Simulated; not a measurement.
**Single-point calculation of HfN**

- system: HfN (P6₃/mmc, 4 atoms in the cell)
- method: DFT r2SCAN, scalar-relativistic, plane waves, PAW, no spin polarisation

The structure derives from a Materials Project entry. It belongs to a series of runs on one base structure; here: structure listed in a database for this formula (P6_3/mmc, No. 194). Figures and captions count atoms from 1; the log counts them from 0 in places.

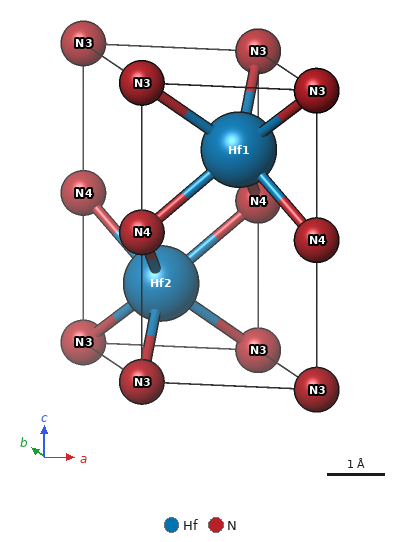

The structure as given in the input (ball-and-stick view of the cell of the calculation, seen slightly off an axis; atoms are numbered from 1 in the order of the input). An atom can appear more than once, as a periodic image.

## Input
```yaml
crystal:
  lattice:
    - [3.1339080219, 0.0, 0.0]
    - [-1.566954011, 2.7140439601, 0.0]
    - [0.0, 0.0, 5.41676772]
  atoms:
    - { symbol: Hf, position: [0.66666667, 0.33333333, 0.75] }
    - { symbol: Hf, position: [0.33333333, 0.66666667, 0.25] }
    - { symbol: "N", position: [0.0, 0.0, 0.0] }
    - { symbol: "N", position: [0.0, 0.0, 0.5] }
basis:
  ecutwfc: 500
kpoints:
  mp_grid: { grid: [6, 6, 4] }
hamiltonian:
  xc: r2scan
scf:
  occupations: { method: gaussian, width: 0.1 }
  lower_state_search: "off"
output:
  forces: true
  stress: true
  eigenvalues: true
```

Machine: 1 thread of Intel Xeon (Granite Rapids), 32 GiB of memory available, shared host.

Launched with:
```bash
dft run input.yaml --threads 1 --pin off --max-ram 3072MiB --backend cpu --events-out ev --progress --plain --runs-dir out
```

## Output
```
Engine: dft, x86_64-unknown-linux-gnu
Pseudopotentials: kind: paw
Pseudopotential: Hf, paw, valence charge 26, recommended cutoff 500 eV (meta_gga), Hf.paw
Pseudopotential: N, paw, valence charge 5, recommended cutoff 500 eV (meta_gga), N.paw
Functional definition: r2SCAN
  parameter k0 = 0.174
  parameter k1 = 0.065
  parameter a1 = 4.9479
  exchange = r2scan_x(k0 = k0, k1 = k1, a1 = a1)
  correlation = r2scan_c
Crystal: 4 atoms, lattice volume = 46.073 Å³
Basis set: ecut = 500 eV, 1159 PW (Γ), exchange–correlation on 96×96×160 points (64 copies of the dense FFT grid, shifted against one another)
Bands: 38, of which v1, the nominal top of the filled ones, is band 31 counted from 1 (30 counted from 0)
Symmetry: 24 space group operations
Space group: P63/mmc (ITA 194), of the structure as read, at distance tolerance 3.6e-5 Å
k-points: 21 of 144
Non-local potential: Hf, projectors of the file, l = 0: 3, l = 1: 2, l = 2: 2, l = 3: 3
Non-local potential: N, projectors of the file, l = 0: 2, l = 1: 2, l = 2: 1
PAW form: soft (Blöchl's): semilocal exchange-correlation on the pseudo side does not see the compensation charge
PAW frozen core: Hf, regenerated for the run's functional (the file was generated under x = pbe(κ = 0.804, μ = 0.2195149727645171), c = pbe(β = 0.06672455060314922))
PAW frozen core: N, regenerated for the run's functional (the file was generated under x = pbe(κ = 0.804, μ = 0.2195149727645171), c = pbe(β = 0.06672455060314922))
PAW one-centre angular grid: Hf, 974 points (default); XC on 160 Gauss nodes
PAW one-centre angular grid: N, 302 points (default); XC on 160 Gauss nodes
Initial density: superposition of atomic densities (neutral atoms: chi_scale 0, normalization atom), corrected by the library's trained network
Initial wavefunctions: pseudopotential atomic-orbital guess
Functional: x = r2scan, c = r2scan; τ floored in thin density (d = 2e-4 eV/Å³)
SCF iter   1: F=-32243.133092 eV  HF=-32243.080764 eV  |F-HF|=5.23e-2  |Δ(HF+E_count)|=         —  Δρ=1.39e-2  dr2=7.21e-2  dr2_τ=2.92e-1  ethr=1.77e-3  ⟨swp⟩=5.1  Hψ=2664  notcnv=0  defer=13
preconditioner: auto → Resta (q_TF=auto, 2.867 Å⁻¹)  ε∞=5.6  [insulator: Δε(μ)=0.288 eV  Ē_g=19.370 eV  σ=0.100 eV  W_gap=0.59  n_scr=22 (ndim 8)  ℏωp=41.7 eV  f_vac=0.000  D(μ)=1.90/eV (n_scr^D=22)  ε∞_Penn≈5.6]
SCF iter   2: F=-32243.186907 eV  HF=-32243.201320 eV  |F-HF|=1.44e-2  |Δ(HF+E_count)|=   1.21e-1  Δρ=7.45e-3  dr2=2.38e-2  dr2_τ=2.14e-3  ethr=1.16e-4  ⟨swp⟩=2.0  Hψ=1809  notcnv=0  defer=39
SCF iter   3: F=-32243.197565 eV  HF=-32243.198263 eV  |F-HF|=6.98e-4  |Δ(HF+E_count)|=   3.06e-3  Δρ=4.63e-3  dr2=5.46e-3  dr2_τ=8.01e-4  ethr=3.83e-5  ⟨swp⟩=2.0  Hψ=1298  notcnv=0  defer=18
automatic band count: iteration 3 solves 37 bands in place of 38: the levels show a gap, and the empty bands left out lie too high to hold charge; the band table lists the bands solved (type scf.n_extra_bands for more)
SCF iter   4: F=-32243.198271 eV  HF=-32243.198401 eV  |F-HF|=1.30e-4  |Δ(HF+E_count)|=   1.38e-4  Δρ=1.74e-3  dr2=1.03e-3  dr2_τ=9.33e-5  ethr=8.81e-6  ⟨swp⟩=2.2  Hψ=1452  notcnv=0  defer=18
SCF iter   5: F=-32243.198468 eV  HF=-32243.198462 eV  |F-HF|=6.79e-6  |Δ(HF+E_count)|=   6.05e-5  Δρ=2.80e-4  dr2=2.93e-5  dr2_τ=1.69e-6  ethr=1.67e-6  ⟨swp⟩=2.0  Hψ=1321  notcnv=0  defer=18
SCF iter   6: F=-32243.198470 eV  HF=-32243.198470 eV  |F-HF|=4.48e-7  |Δ(HF+E_count)|=   8.41e-6  Δρ=5.12e-5  dr2=1.50e-6  dr2_τ=4.82e-8  ethr=4.73e-8  ⟨swp⟩=2.0  Hψ=1408  notcnv=0  defer=18
SCF iter   7: F=-32243.198470 eV  HF=-32243.198470 eV  |F-HF|=6.65e-8  |Δ(HF+E_count)|=   1.20e-7  Δρ=1.59e-5  dr2=1.10e-7  dr2_τ=2.12e-8  ethr=2.42e-9  ⟨swp⟩=2.0  Hψ=1256  notcnv=0  defer=18
SCF iter   8: F=-32243.198470 eV  HF=-32243.198470 eV  |F-HF|=1.53e-8  |Δ(HF+E_count)|=   5.16e-9  Δρ=4.44e-6  dr2=1.10e-8  dr2_τ=1.29e-9  ethr=1.61e-10  ⟨swp⟩=7.5  Hψ=3107  notcnv=0
SCF 1 converged in 8 iterations: F = -32243.198470 eV  dr2 = 1.10e-8
  greatest PAW one-centre occupation: 0.998 electrons in one spin orbital (limit 2), on the Hf atom at site 1 (counted from 0), in its partial waves of l = 3
```

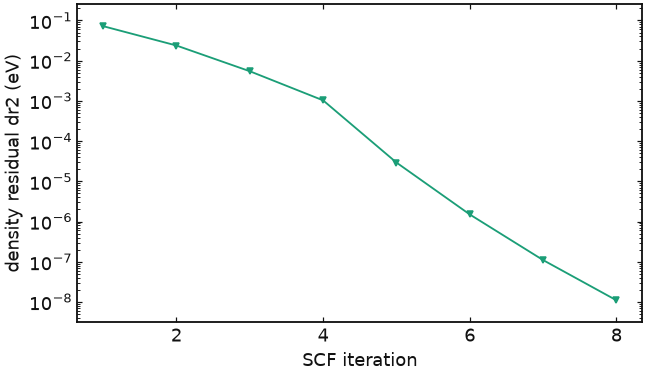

Convergence of the self-consistent field: density residual dr2 against the SCF iteration. The residual falls at every step.

```
SCF converged after 8 iterations
Free energy (F): -32243.198470 eV
Harris-Foulkes:  -32243.198470 eV  (|F-HF|=1.53e-8)
Internal energy: -32243.188914 eV  (E = F + TS)
E sigma→0 (E₀):  -32243.193692 eV
Entropy (-TS):   -0.009556 eV (-2.389 meV/atom)
Fermi energy:    23.314082 eV
--- Per-component energies (eV) ---
  E_band       = 324.080108
  E_kinetic    = 1116.379635
  E_local      = -9445.705235  (includes V_loc(G=0)·N_el)
  E_nonlocal   = -2406.227274
  E_hartree    = 4489.025515
  E_xc         = -689.804351
  E_vxc        = -760.665559  (∫ρ·V_xc dr)
  E_paw        = -14162.015141  (= ΣΔE_a)
  E_vpaw       = 2803.828057  (= ΣTr[D̂ρ^β])
  E_aug_tail   = 0.000041  (compensation charges beyond the density's cutoff)
  E_vtau       = 38.421458  (kinetic-family band-sum trace: ∫τ·v_τ [+ j·A + Jᵃ·Aᵃ] dr)
  E_ewald      = -11145.426019
  E_core_change = 0.583914  (= ΣΔE_core)
  E_smearing   = -0.009556  (= −TS)
  E_closure    = -0.000000  (closes the sum)
  Σ components = -32243.198470   (vs F -32243.198470, Δ=0.00e0)
--- Forces (eV/Å), atoms counted from 1 ---
  atom   1  Hf    -0.00000000    -0.00000000     0.00000000
  atom   2  Hf     0.00000000     0.00000000     0.00000000
  atom   3  N      0.00000000     0.00000000     0.00000000
  atom   4  N     -0.00000000     0.00000000    -0.00000000
  max |Σ_I F_I| component: 1.05e-30 eV/Å
--- Stress (GPa, compression-positive) ---
        1.806447      -0.000000       0.000000
       -0.000000       1.806447       0.000000
        0.000000       0.000000       3.576594
  P = ⅓ Tr σ = 2.3965 GPa (23.965 kbar)
--- Band table (eV; the first three rows and the last of 21) ---
  k-point 0: bands = ["-40.7724", "-40.7227", "-9.4744", "-8.5997", "-8.4990", "-8.4990", "-8.4427", "-8.4427", "5.2391", "8.0751", "10.8209", "10.8247", "10.8341", "10.8341", "10.8860", "10.9004", "10.9004", "10.9010", "10.9010", "10.9184", "10.9184", "10.9722", "10.9741", "10.9889", "14.5428", "18.4386", "18.4386", "19.6554", "19.6554", "21.5263", "23.0084", "24.3375", "24.3375", "24.7201", "25.5439", "25.5439", "25.5718"]
  k-point 1: bands = ["-40.7652", "-40.7300", "-9.3556", "-8.7383", "-8.4907", "-8.4907", "-8.4509", "-8.4509", "5.5878", "7.5483", "10.8289", "10.8364", "10.8364", "10.8379", "10.8762", "10.8762", "10.8870", "10.9119", "10.9119", "10.9313", "10.9313", "10.9437", "10.9725", "10.9738", "15.3544", "18.5203", "18.5203", "19.3348", "19.3348", "19.6372", "24.2958", "25.0708", "25.0708", "25.3979", "25.6457", "26.0864", "26.0864"]
  k-point 2: bands = ["-40.7476", "-40.7476", "-9.0568", "-9.0568", "-8.4708", "-8.4708", "-8.4708", "-8.4708", "6.4902", "6.4902", "10.8457", "10.8457", "10.8497", "10.8497", "10.8497", "10.8497", "10.8956", "10.8956", "10.9292", "10.9292", "10.9292", "10.9292", "10.9731", "10.9731", "17.2601", "17.2601", "18.8230", "18.8230", "18.8230", "18.8230", "25.4436", "25.4436", "26.5468", "26.5468", "26.5468", "26.5468", "26.7070"]
  k-point 20: bands = ["-40.6872", "-40.6872", "-9.1359", "-9.1359", "-9.1005", "-9.1005", "-8.6795", "-8.6795", "7.2562", "7.2562", "10.8790", "10.8790", "10.8795", "10.8795", "10.8931", "10.8931", "10.9061", "10.9061", "10.9073", "10.9073", "10.9428", "10.9428", "10.9809", "10.9809", "15.9631", "15.9631", "18.2028", "18.2028", "18.7528", "18.7528", "23.9782", "23.9782", "26.6972", "26.6972", "29.6068", "29.6068", "29.8300"]
```

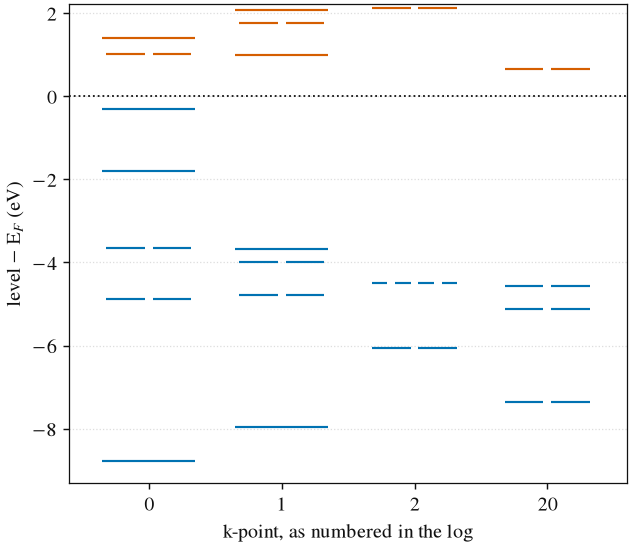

Kohn–Sham levels near the Fermi level (dotted) at the few k-points that the log prints; levels within 0.02 eV of each other stand side by side. The system is metallic on the full mesh.

## Results in brief

| quantity | value |
| --- | --- |
| outcome | converged |
| space group (tolerance 0.01 Å) | P6₃/mmc (194) |
| electrons treated | 62 |
| free energy | −32243.1985 eV |
| Fermi energy | 23.314 eV |
| gap on the k-point mesh | none (metallic) |
| pressure | 2.40 GPa |
| largest force (length of the vector) | under 0.001 eV/Å |
| wall time | 2.8 s |
| peak memory | 0.47 GiB |

## Notes

Spin–orbit coupling is left out, which matters for Hf.
